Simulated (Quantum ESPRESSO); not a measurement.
**Angle-resolved view of the (100) face of wurtzite CdS (12-atom slab)**

Wanted: the bands by layer, the work function or ionisation potential, and valence spectra of the (100) face of wurtzite CdS (12-atom slab). Spin–orbit coupling is left out of the bands unless a step names it.

Method: DFT, PBEsol, plane waves, ultrasoft GBRV pseudopotentials, scalar-relativistic, in Quantum ESPRESSO 7.5.

**1. Set-up**

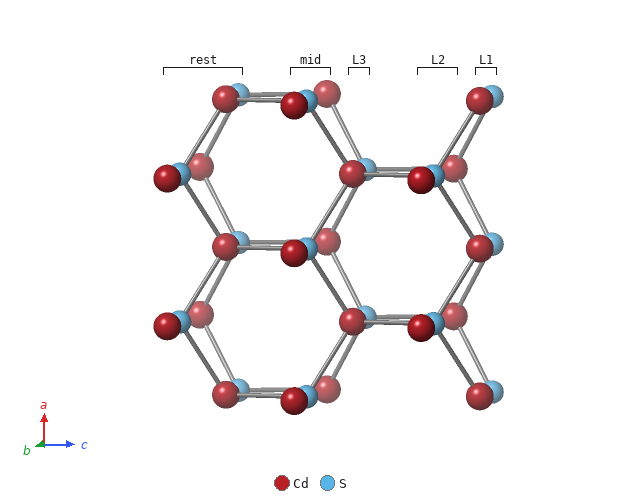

The starting structure, seen from the side, with the c axis across the page (cadmium red, sulfur blue). 2×1×1 cells are drawn. Some periodic images of atoms are drawn too.

The cell holds 12 atoms: 6 Cd and 6 S. Its edges and angles: a = 4.150 Å, b = 6.737 Å, c = 21.386 Å, α = 90.0°, β = 90.0°, γ = 90.0°. It derives from CdS. How the cell was made: stoichiometric; both faces alike; atoms in the cell: 12. Regions: L1, 2 atoms (1 S and 1 Cd); L2, 2 atoms (1 S and 1 Cd); L3, 2 atoms (1 Cd and 1 S); mid, 2 atoms (1 Cd and 1 S); rest, 4 atoms (2 Cd and 2 S). Vacuum lies along c.

**2. Relaxation**

Levels and vacuum steps follow bond lengths, so the atoms are relaxed first. 4 atoms are held to stand for the bulk.

relax.in

```
&control
  calculation = 'relax'
  prefix = 'pes'
  outdir = './tmp'
  pseudo_dir = './pp'
  tprnfor = .true.
  nstep = 45
  forc_conv_thr = 0.00117
/
&system
  ibrav = 0
  nat = 12
  ntyp = 2
  ecutwfc = 40.0
  ecutrho = 200.0
  occupations = 'smearing'
  nbnd = 65
  smearing = 'fd'
  degauss = 0.00147
/
&electrons
  conv_thr = 7.2e-08
  mixing_beta = 0.3
  electron_maxstep = 120
  mixing_mode = 'local-TF'
/
&ions
/
ATOMIC_SPECIES
Cd 112.4140 cd_pbesol_v1.uspp.F.UPF
S 32.0600 s_pbesol_v1.4.uspp.F.UPF
CELL_PARAMETERS angstrom
 4.150000000 0.000000000 0.000000000
 0.000000000 6.737000000 0.000000000
 0.000000000 0.000000000 21.386012660
ATOMIC_POSITIONS crystal
Cd 1.000000000 0.500000000 0.696063025
S 1.000000000 0.125000000 0.696063025
Cd 0.500000000 0.000000000 0.640045018
S 0.500000000 0.625000000 0.640045018
Cd 0.500000000 0.500000000 0.528009004 0 0 0
S 0.500000000 0.125000000 0.528009004 0 0 0
Cd 1.000000000 0.000000000 0.471990996 0 0 0
S 1.000000000 0.625000000 0.471990996 0 0 0
Cd 1.000000000 0.500000000 0.359954982
S 1.000000000 0.125000000 0.359954982
Cd 0.500000000 0.000000000 0.303936975
S 0.500000000 0.625000000 0.303936975
K_POINTS automatic
6 4 1 0 0 0
```

The run is started by

```bash
> OMP_NUM_THREADS=1 mpirun -n 4 pw.x -nk 2 -in relax.in > relax.out
```

Output:

```text
Program PWSCF v.7.5 starts

     This program is part of the open-source Quantum ESPRESSO suite
     for quantum simulation of materials; please cite
         "P. Giannozzi et al., J. Phys.:Condens. Matter 21 395502 (2009);
         "P. Giannozzi et al., J. Phys.:Condens. Matter 29 465901 (2017);
         "P. Giannozzi et al., J. Chem. Phys. 152 154105 (2020);
          URL
     in publications or presentations arising from this work. More details at

     Parallel version (MPI & OpenMP), running on       4 processor cores
     Number of MPI processes:                 4
     Threads/MPI process:                     1

     MPI processes distributed on     1 nodes
     10921 MiB available memory on the printing compute node when the environment starts

     Current dimensions of program PWSCF are:
     Max number of different atomic species (ntypx) = 10
     Max number of k-points (npk) =  40000
     Max angular momentum in pseudopotentials (lmaxx) =  4
     Message from routine setup:
     using ibrav=0 with symmetry is DISCOURAGED, use correct ibrav instead

     K-points division:     npool     =       2
     R & G space division:  proc/nbgrp/npool/nimage =       2
     Subspace diagonalization in iterative solution of the eigenvalue problem:
     a serial algorithm will be used

     Parallelization info
     --------------------
     sticks:   dense  smooth     PW     G-vecs:    dense   smooth      PW
     Min         795     632    183                96405    68924   10697
     Max         796     633    184                96406    68931   10708
     Sum        1591    1265    367               192811   137855   21405

     Using Slab Decomposition

     bravais-lattice index     =            0
     lattice parameter (alat)  =       7.8424  a.u.
     unit-cell volume          =    4034.9770 (a.u.)^3
     number of atoms/cell      =           12
     number of atomic types    =            2
     number of electrons       =       108.00
     number of Kohn-Sham states=           65
     kinetic-energy cutoff     =      40.0000  Ry
     charge density cutoff     =     200.0000  Ry
     scf convergence threshold =      7.2E-08
     mixing beta               =       0.3000
     number of iterations used =            8  local-TF  mixing
     energy convergence thresh.=      1.0E-04
     force convergence thresh. =      1.2E-03
     Exchange-correlation= SLA  PW   PSX  PSC
                           (   1   4  10   8   0   0   0)
     nstep                     =           45

     celldm(1)=   7.842363  celldm(2)=   0.000000  celldm(3)=   0.000000
     celldm(4)=   0.000000  celldm(5)=   0.000000  celldm(6)=   0.000000

     crystal axes: (cart. coord. in units of alat)
               a(1) = (   1.000000   0.000000   0.000000 )
[...]
k = 0.3333-0.3080 0.0000 ( 17250 PWs)   bands (ev):

[...]
k =-0.5000 0.0000 0.0000 ( 17296 PWs)   bands (ev):

[...]
k =-0.5000 0.1540 0.0000 ( 17244 PWs)   bands (ev):

[...]
5.4030

          k =-0.5000-0.3080 0.0000 ( 17280 PWs)   bands (ev):

[...]
-1.5006  -1.5006  -1.4482  -1.4482  -1.1860  -1.1860   3.0335   3.0335
     3.4314   3.4314   3.7968   3.7968   4.4572   4.4572   4.8530   4.8530
     5.2210

     the Fermi energy is     0.5444 ev

!    total energy              =    -831.41880338 Ry
[...]
smearing contrib. (-TS)   =      -0.00000000 Ry
     internal energy E=F+TS    =    -831.41880338 Ry

     The total energy is F=E-TS. E is the sum of the following terms:
     one-electron contribution =   -2979.68157503 Ry
     hartree contribution      =    1547.32194369 Ry
     xc contribution           =    -284.31667371 Ry
     ewald contribution        =     885.25750167 Ry

     convergence has been achieved in  14 iterations

[...]
Forces acting on atoms (cartesian axes, Ry/au):

[...]
atom   11 type  1   force =     0.00000000    0.00159931    0.00301177
     atom   12 type  2   force =     0.00000000   -0.00052463    0.00275138

     Total force =     0.008061     Total SCF correction =     0.000200
     Energy error            =      2.9E-04 Ry
     Gradient error          =      3.0E-03 Ry/Bohr

     number of scf cycles    =  15
     number of bfgs steps    =  14

     energy             old  =    -831.4185090622 Ry
     energy             new  =    -831.4188033831 Ry

     CASE: energy            _new < energy            _old

     new trust radius        =       0.0117500434 bohr
     new conv_thr            =       0.0000000019 Ry

ATOMIC_POSITIONS (crystal)
[...]
Cd               1.0000000000        0.0000000000        0.4719909960    0   0   0
S                1.0000000000        0.6250000000        0.4719909960    0   0   0
[...]
Cd               0.5000000000       -0.0418798877        0.3288667400
S                0.5000000000        0.6166152175        0.2962311517

     XML data file
     NEW-OLD atomic charge density approx. for the potential

     Check: negative core charge=   -0.000001

[...]
per-process dynamical memory:   172.8 Mb

     Self-consistent Calculation

[...]
Threshold (ethr) on eigenvalues was too large:
     Diagonalizing with lowered threshold

[...]
Davidson diagonalization with overlap
     ethr =  1.28E-08,  avg # of iterations =  2.9

     negative rho (up, down):  1.258E-01 0.000E+00

     total cpu time spent up to now is     2397.6 secs

     total energy              =    -831.41888200 Ry
     estimated scf accuracy    <       0.00000105 Ry

     iteration #  4     ecut=    40.00 Ry     beta= 0.30
     Davidson diagonalization with overlap
     ethr =  9.76E-10,  avg # of iterations =  4.0

     negative rho (up, down):  1.258E-01 0.000E+00

     total cpu time spent up to now is     2409.0 secs

     total energy              =    -831.41888229 Ry
     estimated scf accuracy    <       0.00000083 Ry

     iteration #  5     ecut=    40.00 Ry     beta= 0.30
     Davidson diagonalizati
```

The job ended after 52 min (4 MPI ranks of Arm Neoverse V1, shared host).

The run was cut off at its time limit.

(Part 1 of 5 ends here.)

[Logs are printed without paths, hosts, clocks, repeated set-up lines and the standing remarks that a program may print on its own settings, such as how far it seeks lower states.]

[Hosts, paths, dates, database ids (printed as entryN), source tags and the programs' standing remarks are cut or masked in the printed files.]

[Maps of the electrostatic potential energy from the unnamed code leave out the sawtooth potential of an applied field or a dipole correction, so their vacuum need not be flat; work functions include it.]
